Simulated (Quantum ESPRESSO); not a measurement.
# Atoms in PbTe

PbTe (space group Fm3̄m, No. 225), with a = 6.352 Å. Cell and atoms were relaxed with PBEsol with D3(BJ) dispersion in Quantum ESPRESSO.

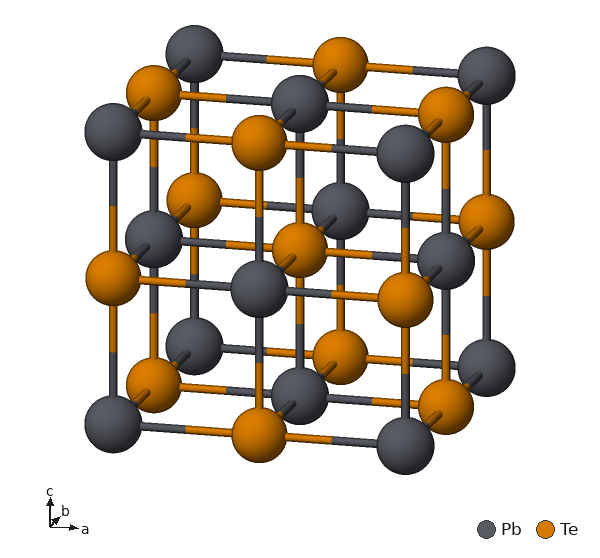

An atom on a face belongs half to this cell, one on an edge a quarter and one at a corner an eighth, since the neighbouring cells share it. That gives:

```
element        place  drawn  share of each  atoms
     Pb  at a corner      8            1/8      1
     Pb    on a face      6            1/2      3
     Te   on an edge     12            1/4      3
     Te       inside      1              1      1
```

So the cell holds 4 Pb and 4 Te, which is four formula units of PbTe.

Its volume is 256.28 Å³ and the atoms in it weigh 1339.20 u, so the density is 1339.20 × 1.6605 / 256.28 = 8.68 g/cm³.

The run (Quantum ESPRESSO's pw.x, cell relaxation, PBEsol+D3(BJ), TePb, 2 atoms, k-mesh 6×6×6, cutoff 612.3 eV) took 21 s on 4 MPI ranks of Intel Xeon Platinum 8488C (Sapphire Rapids), shared host.

[This study's Quantum ESPRESSO runs used version 7.5.]
